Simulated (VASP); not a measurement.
# NiI2: the band gap up a ladder of functionals

Aim: the band gap of NiI2 at many levels of theory on one cell, with the cost of each. The levels: LDA, PBEsol, r2SCAN and TB-mBJ. The start is a cell from a database of measured crystal structures.

Method: PBEsol, DFT+U (Ni d 4 eV), spin-polarised from a ferromagnetic start (one magnetic atom a cell); plane waves and PAW (Ni, I), in the first sound run; inputs show where later runs differ, in VASP 6.6.1.

The database entry behind the starting cell differs from later determinations by our own check (c about 0.7 % short), so it need not match the best structure at ambient conditions.

## Step 1: The structure

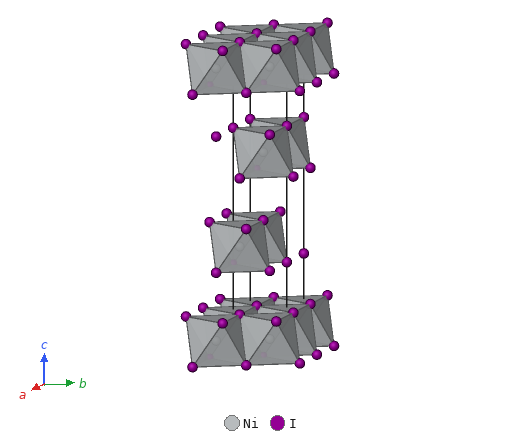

The starting structure, seen slightly off an axis (nickel light grey, iodine purple). 2×1×1 cells are drawn. This picture shows the conventional cell, with its axes. Bonds to atoms that aren't drawn are left out. Some periodic images of atoms are drawn too.

Structure file:

```cif
data_structure
_symmetry_space_group_name_H-M 'R-3m:H'
_symmetry_Int_Tables_number 166
_cell_length_a 3.9030
_cell_length_b 3.9030
_cell_length_c 19.6700
_cell_angle_alpha 90.000
_cell_angle_beta 90.000
_cell_angle_gamma 120.000
_cell_volume 259.50
loop_
_atom_site_label
_atom_site_type_symbol
_atom_site_symmetry_multiplicity
_atom_site_Wyckoff_symbol
_atom_site_fract_x
_atom_site_fract_y
_atom_site_fract_z
_atom_site_occupancy
Ni1 Ni 3 a 0.00000 0.00000 0.00000 1
I1 I 6 c 0.00000 0.00000 0.25000 1
```

## Step 2: Magnetic order: ferromagnetic

The properties of a magnet depend on its order, so a few collinear patterns are compared first on the cell as listed, beginning with all moments parallel. PBEsol restores the gradient expansion of exchange and is tuned for the cells of solids. A Hubbard U penalises fractional filling of the localised shell, which semilocal functionals favour.

Input file INCAR:

```
SYSTEM = NiI2
PREC = Accurate
ENCUT = 400
EDIFF = 1E-06
NELM = 100
ISMEAR = -1
SIGMA = 0.05
LREAL = .FALSE.
ALGO = Normal
GGA = PS
NBANDS = 20
ISPIN = 2
MAGMOM = 1 0 0
LDAU = .TRUE.
LDAUTYPE = 2
LDAUL = 2 -1
LDAUU = 4 0
LDAUJ = 0 0
LDAUPRINT = 1
LASPH = .TRUE.
LMAXMIX = 4
LORBIT = 11
LWAVE = .FALSE.
LCHARG = .FALSE.
KPAR = 8
ISIF = 2
```

Input file POSCAR:

```
NiI2
1.0
    1.9515000000      1.1266990503      6.5566666667
   -1.9515000000      1.1266990503      6.5566666667
    0.0000000000     -2.2533981006      6.5566666667
Ni I
1 2
Direct
    0.0000000000      0.0000000000      0.0000000000
    0.2500000000      0.2500000000      0.2500000000
    0.7500000000      0.7500000000      0.7500000000
```

Input file KPOINTS:

```
Automatic mesh
0
Gamma
7 7 7
0 0 0
```

The projector-augmented-wave data sets are Ni and I (PBE family, release 64).

The run is started by

```sh
> mpirun -np 8 vasp_std
```

Output:

```text
[banner, memory and clock lines left out]
running    8 mpi-ranks, on    1 nodes
 distrk:  each k-point on    1 cores,    8 groups
 distr:  one band on    1 cores,    1 groups

 POSCAR found type information on POSCAR NiI
 POSCAR found :  2 types and       3 ions
|                                                                             |
|           W    W    AA    RRRRR   N    N  II  N    N   GGGG   !!!           |
|           W    W   A  A   R    R  NN   N  II  NN   N  G    G  !!!           |
|           W    W  A    A  R    R  N N  N  II  N N  N  G       !!!           |
|           W WW W  AAAAAA  RRRRR   N  N N  II  N  N N  G  GGG   !            |
|           WW  WW  A    A  R   R   N   NN  II  N   NN  G    G                |
|           W    W  A    A  R    R  N    N  II  N    N   GGGG   !!!           |
|                                                                             |
|     For optimal performance we recommend to set                             |
|       NCORE = 2 up to number-of-cores-per-socket                            |
|     NCORE specifies how many cores store one orbital (NPAR=cpu/NCORE).      |
|     This setting can greatly improve the performance of VASP for DFT.       |
|     The default, NCORE=1 might be grossly inefficient on modern             |
|     multi-core architectures or massively parallel machines. Do your        |
|     Unfortunately you need to use the default for GW and RPA                |
|     calculations (for HF NCORE is supported but not extensively tested      |
|     yet).                                                                   |
|                                                                             |

|                                                                             |
|               ----> ADVICE to this user running VASP <----                  |
|                                                                             |
|     You enforced a specific xc type in the INCAR file but a different       |
|     [... a line on the potential file left out ...]
|     I HOPE YOU KNOW WHAT YOU ARE DOING!                                     |
|                                                                             |

 LDA part: xc-table for (Slater+PW92), standard interpolation
 POSCAR, INCAR and KPOINTS ok, starting setup
 FFT: planning ... GRIDC
 FFT: planning ... GRID_SOFT
 FFT: planning ... GRID
 WAVECAR not read
 entering main loop
       N       E                     dE             d eps       ncg     rms          rms(c)
DAV:   1     0.128495469280E+03    0.12850E+03   -0.82117E+03  3560   0.852E+02
DAV:   2     0.303121743298E+01   -0.12546E+03   -0.11986E+03  3852   0.203E+02
DAV:   3    -0.719252404142E+01   -0.10224E+02   -0.10051E+02  4392   0.671E+01
DAV:   4    -0.744474215125E+01   -0.25222E+00   -0.25207E+00  4756   0.105E+01
DAV:   5    -0.744787707960E+01   -0.31349E-02   -0.31348E-02  4328   0.116E+00    0.103E+01
DAV:   6    -0.792181834105E+01   -0.47394E+00   -0.95023E+00  4040   0.593E+01    0.878E+00
DAV:   7    -0.803849115660E+01   -0.11667E+00   -0.12702E+00  4464   0.227E+01    0.402E+00
DAV:   8    -0.815492358978E+01   -0.11643E+00   -0.22896E-01  4860   0.356E+00    0.253E+00
DAV:   9    -0.817083552325E+01   -0.15912E-01   -0.10746E-01  4272   0.909E+00    0.846E-01
DAV:  10    -0.817871021624E+01   -0.78747E-02   -0.38206E-02  4068   0.167E+00    0.368E-01
DAV:  11    -0.817805108649E+01    0.65913E-03   -0.88713E-03  4112   0.162E+00    0.152E-01
DAV:  12    -0.817822576730E+01   -0.17468E-03   -0.93676E-04  4264   0.345E-01    0.660E-02
DAV:  13    -0.817827909767E+01   -0.53330E-04   -0.98417E-05  5232   0.168E-01    0.350E-02
DAV:  14    -0.817829032432E+01   -0.11227E-04   -0.32779E-05  5096   0.473E-02    0.199E-02
DAV:  15    -0.817829702076E+01   -0.66964E-05   -0.11511E-05  4708   0.612E-02    0.565E-03
DAV:  16    -0.817829783093E+01   -0.81017E-06   -0.59532E-06  3584   0.209E-02
   1 F= -.81782978E+01 E0= -.81782821E+01  d E =-.313958E-04  mag=     2.0001
```

Wall time 34 s (8 MPI ranks of AMD EPYC 9R45, shared host); peak memory 3.5 GiB.

Lines that name or quote the potential files are left out of all logs, and their timing lines are given in words.

Parts of OUTCAR (step 2):

```text
ion  position               nearest neighbor table
   1  0.000  0.000  0.000-   3 2.79   2 2.79   3 2.79   3 2.79   2 2.79   2 2.79
   2  0.250  0.250  0.250-   1 2.79   1 2.79   1 2.79
   3  0.750  0.750  0.750-   1 2.79   1 2.79   1 2.79

  LATTYP: Found a trigonal (rhomboedric) cell.
 ALAT       =     6.9330859491
 COS(alpha) =     0.8415420845

 Subroutine GETGRP returns: Found 12 space group operations
 (whereof 12 operations were pure point group operations)

The static configuration has the point symmetry D_3d.

 Found     44 irreducible k-points:

   k-points           NKPTS =     44   k-points in BZ     NKDIM =     44   number of bands    NBANDS=     20

   dimension x,y,z NGX =    48 NGY =   48 NGZ =   48
   dimension x,y,z NGXF=    96 NGYF=   96 NGZF=   96

   ENCUT  =  400.0 eV  29.40 Ry    5.42 a.u.  11.31 11.31 11.31*2*pi/ulx,y,z

   NELECT =      24.0000    total number of electrons

 k-points in reciprocal lattice and weights: Automatic mesh
   0.00000000  0.00000000  0.00000000       0.003
   0.14285714  0.00000000  0.00000000       0.017
   0.28571429  0.00000000  0.00000000       0.017
   0.42857143  0.00000000  0.00000000       0.017
   0.14285714  0.14285714  0.00000000       0.017
   0.28571429  0.14285714 -0.00000000       0.035
   0.42857143  0.14285714  0.00000000       0.035
  -0.42857143  0.14285714 -0.00000000       0.035
  -0.28571429  0.14285714 -0.00000000       0.035
[...]
0.42857143  0.42857143  0.42857143       0.006
  -0.42857143  0.42857143  0.42857143       0.017

atom =   1  type =  1  l = 2

 onsite density matrix

spin component  1

  0.9669  0.0000 -0.0000  0.0122  0.0000
  0.0000  0.9774 -0.0000 -0.0000  0.0122
 -0.0000 -0.0000  0.9593  0.0000 -0.0000
  0.0122 -0.0000  0.0000  0.9774  0.0000
  0.0000  0.0122 -0.0000  0.0000  0.9669

spin component  2

  0.7418  0.0000  0.0000 -0.3142 -0.0000
  0.0000  0.4838  0.0000 -0.0000 -0.3142
  0.0000  0.0000  0.9528  0.0000 -0.0000
 -0.3142 -0.0000  0.0000  0.4838  0.0000
 -0.0000 -0.3142 -0.0000  0.0000  0.7418

 occupancies and eigenvectors

  o =  0.2731  v =  0.0000  0.0000  0.0000  0.0000  0.0000  0.0000 -0.8306 -0.0000 -0.0000 -0.5568      0.0000  0.0000  0.0000  0.0000  0.0000  0.0000  0.0000  0.0000  0.0000  0.0000
  o =  0.2731  v =  0.0000  0.0000  0.0000  0.0000  0.0000 -0.5568  0.0000  0.0000 -0.8306 -0.0000      0.0000  0.0000  0.0000  0.0000  0.0000  0.0000  0.0000  0.0000  0.0000  0.0000
  o =  0.9525  v =  0.0000  0.0000  0.0000  0.0000  0.0000  0.0000 -0.5568  0.0000 -0.0000  0.8306      0.0000  0.0000  0.0000  0.0000  0.0000  0.0000  0.0000  0.0000  0.0000  0.0000
  o =  0.9525  v =  0.0000  0.0000  0.0000  0.0000  0.0000 -0.8306  0.0000 -0.0000  0.5568  0.0000      0.0000  0.0000  0.0000  0.0000  0.0000  0.0000  0.0000  0.0000  0.0000  0.0000
  o =  0.9528  v =  0.0000  0.0000  0.0000  0.0000  0.0000  0.0000 -0.0000 -1.0000 -0.0000  0.0000      0.0000  0.0000  0.0000  0.0000  0.0000  0.0000  0.0000  0.0000  0.0000  0.0000
  o =  0.9589  v =  0.0000 -0.5499  0.0000 -0.0000  0.8352  0.0000  0.0000  0.0000  0.0000  0.0000      0.0000  0.0000  0.0000  0.0000  0.0000  0.0000  0.0000  0.0000  0.0000  0.0000
  o =  0.9589  v = -0.8352  0.0000 -0.0000  0.5499  0.0000  0.0000  0.0000  0.0000  0.0000  0.0000      0.0000  0.0000  0.0000  0.0000  0.0000  0.0000  0.0000  0.0000  0.0000  0.0000
  o =  0.9593  v =  0.0000 -0.0000 -1.0000 -0.0000  0.0000  0.0000  0.0000  0.0000  0.0000  0.0000      0.0000  0.0000  0.0000  0.0000  0.0000  0.0000  0.0000  0.0000  0.0000  0.0000
  o =  0.9854  v =  0.0000 -0.8352  0.0000  0.0000 -0.5499  0.0000  0.0000  0.0000  0.0000  0.0000      0.0000  0.0000  0.0000  0.0000  0.0000  0.0000  0.0000  0.0000  0.0000  0.0000
  o =  0.9854  v = -0.5499  0.0000  0.0000 -0.8352 -0.0000  0.0000  0.0000  0.0000  0.0000  0.0000      0.0000  0.0000  0.0000  0.0000  0.0000  0.0000  0.0000  0.0000  0.0000  0.0000

 average (electrostatic) potential at core
       1 -86.7697       2 -90.7883       3 -90.7883

 E-fermi :   4.9438

 spin component 1
 k-point     1 :       0.0000    0.0000    0.0000
  band No.  band energies     occupation
    ...
      9       4.1019      1.00000
     10       4.2655      1.00000
     11       4.2655      1.00000
     12       4.3954      0.99998
     13       4.3954      0.99998
     14       8.1361      0.00000
     15       9.2196      0.00000
     16      11.1015      0.00000
     17      11.1015      0.00000
     18      12.7055      0.00000
    ...

 k-point     2 :       0.1429    0.0000    0.0000
  band No.  band energies     occupation
    ...
      9       3.1309      1.00000
     10       3.4910      1.00000
     11       3.9428      1.00000
     12       4.1346      1.00000
     13       4.3011      1.00000
     14       8.9287      0.00000
     15       9.8866      0.00000
     16      10.7478      0.00000
     17      11.6086      0.00000
     18      12.1155      0.00000
    ...

 k-point     3 :       0.2857    0.0000    0.0000
  band No.  band energies     occupation
    ...
      9       1.7090      1.00000
     10       2.1486      1.00000
     11       3.3679      1.00000
     12       3.8551      1.00000
     13       4.0488      1.00000
     14       8.5093      0.00000
     15      10.1455      0.00000
     16      11.1933      0.00000
     17      11.8063      0.00000
     18      12.3529      0.00000
    ...

 k-point     4 :       0.4286    0.0000    0.0000
  band No.  band energies     occupation
    ...
      9       1.0819      1.00000
     10       1.9463      1.00000
     11       2.9556      1.00000
     12       3.2245      1.00000
     13       3.8653      1.00000
     14       7.9844      0.00000
     15       9.4880      0.00000
     16      11.0580      0.00000
     17      11.6391      0.00000
     18      12.4818      0.00000
    ...

 k-point     5 :       0.1429    0.1429    0.0000
  band No.  band energies     occupation
    ...
      9       3.0811      1.00000
     10       3.4134      1.00000
     11       3.8497      1.00000
     12       4.2194      1.00000
     13       4.4109      0.99998
     14       8.9213      0.00000
     15       9.7957      0.00000
     16      10.7158      0.00000
     17      11.6697      0.00000
     18      12.4187      0.00000
    ...

 k-point     6 :       0.2857    0.1429   -0.0000
  band No.  band energies     occupation
    ...
      9       2.1828      1.00000
     10       2.3494      1.00000
     11       3.4122      1.00000
     12       3.7132      1.00000
     13       4.2676      1.00000
     14       9.0756      0.00000
     15      10.4873      0.00000
     16      11.0096      0.00000
     17      11.7304      0.00000
     18      11.8844      0.00000
    ...

  Total       -0.9675500     -0.9675500     -1.9999465      0.0000000     -0.0000000     -0.0000000
  in kB      -17.9214511    -17.9214511    -37.0440211      0.0000000     -0.0000000     -0.0000000
  external PRESSURE =     -24.2956411 kB  Pullay stress =       0.0000000 kB

  energy-cutoff  :      400.00
  volume of cell :       86.50
      direct lattice vectors                 reciprocal lattice vectors
     1.951500000  1.126699050  6.556666667     0.256213169  0.147924742  0.050838841
    -1.951500000  1.126699050  6.556666667    -0.256213169  0.147924742  0.050838841
     0.000000000 -2.253398101  6.556666667     0.000000000 -0.295849485  0.050838841

 POSITION                                       TOTAL-FORCE (eV/Angst)
 -----------------------------------------------------------------------------------
      0.00000      0.00000      0.00000         0.000000     -0.000000      0.000000
      0.00000      0.00000      4.91750         0.000000      0.000000      0.839752
      0.00000      0.00000     14.75250         0.000000     -0.000000     -0.839752
 -----------------------------------------------------------------------------------
    total drift:                               -0.000000      0.000000      0.000000

  FREE ENERGIE OF THE ION-ELECTRON SYSTEM (eV)
  ---------------------------------------------------
  free  energy   TOTEN  =        -8.1782978309 eV

  energy  without entropy=       -8.1782664351  energy(sigma->0) =       -8.17828213

 total charge
# of ion       s       p       d       tot
------------------------------------------
    1        0.331   0.299   8.232   8.862
    2        1.513   2.737   0.024   4.274
    3        1.513   2.737   0.024   4.274
--------------------------------------------------
tot          3.358   5.773   8.279  17.410

 magnetization (x)
# of ion       s       p       d       tot
------------------------------------------
    1        0.003   0.001   1.444   1.448
    2        0.010   0.175   0.001   0.186
    3        0.010   0.175   0.001   0.186
--------------------------------------------------
tot          0.023   0.352   1.446   1.821

[... 6 further parts left out ...]
```

The gap is read on the k-mesh alone, so it is an upper bound where the band edges lie off the mesh. Direct gaps are counted within one spin. The valence top and the conduction bottom belong to opposite spins. The PAW data sets were made with PBE, which is usual practice but a small mismatch for other functionals. At this level the cell is under a tension of 2.4 GPa, so at these settings it is away from equilibrium.

Numbers from this step:

```yaml
scf_cycles: 16
electrons: 24
bands: 20
irreducible_k_points: 44
symmetry_operations: 12
free_energy_toten: -8.178 eV
fermi_energy: 4.944 eV
pressure: -2.430 GPa
moment_of_the_cell_from_the_last_line_of_the_log: 2.000 μB
metallic: no
valence_top_at_k: 0.4286, 0.4286, 0.4286
conduction_bottom_at_k: -0.2857, 0.2857, 0
least_direct_gap_on_the_k_mesh_within_one_spin: 1.450 eV
gap_on_the_k_mesh: 0.7438 eV
```

Spin moment in the PAW sphere by atom:

| atom | spin moment in the PAW sphere (μB) |
| --- | --- |
| Ni1 | 1.45 |
| I2 | 0.19 |
| I3 | 0.19 |

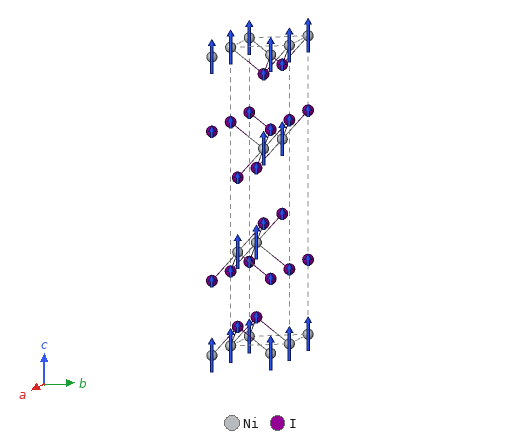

Spin moment in the PAW sphere as arrows, the longest 1.45 μB. Up and down stand for the sign. Arrows give size and sign along the axis of quantisation, drawn up and down the page. Each arrow also spans its atom, so small moments look longer than they are. Bonds to atoms that aren't drawn are left out. 2×1×1 conventional cells are drawn. Some periodic images of atoms are drawn too.

Force by atom:

```csv
atom,x (eV/Å),y (eV/Å),z (eV/Å),size
Ni1,0.000,0.000,0.000,0.000
I2,0.000,0.000,0.840,0.840
I3,0.000,0.000,-0.840,0.840
```

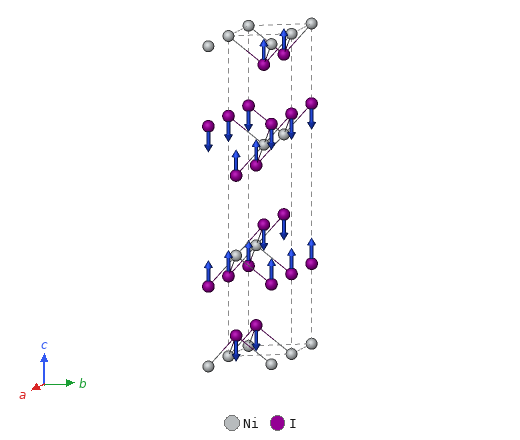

Force as arrows, the longest 0.840 eV/Å. Bonds to atoms that aren't drawn are left out. 2×1×1 conventional cells are drawn. Some periodic images of atoms are drawn too.

The run ends ferromagnetic with a largest moment of 1.45 μB, and the mesh shows a gap of 0.74 eV.

[end of part 1 of 6]

[Lines on the potential files, build, host, timing and source positions are cut from VASP's logs without a mark.]

[Logs are printed without paths, hosts, clocks, repeated set-up lines and the standing remarks that a program may print on its own settings, such as how far it seeks lower states.]

[Hosts, paths, dates, database ids (printed as entryN), source tags and the programs' standing remarks are cut or masked in the printed files.]

[A measured line is paired with the nearest computed mode of its activity, which favours agreement.]

[In band tables of VASP the shares of atoms and orbitals are scaled to a sum of 1 inside the atoms' spheres.]
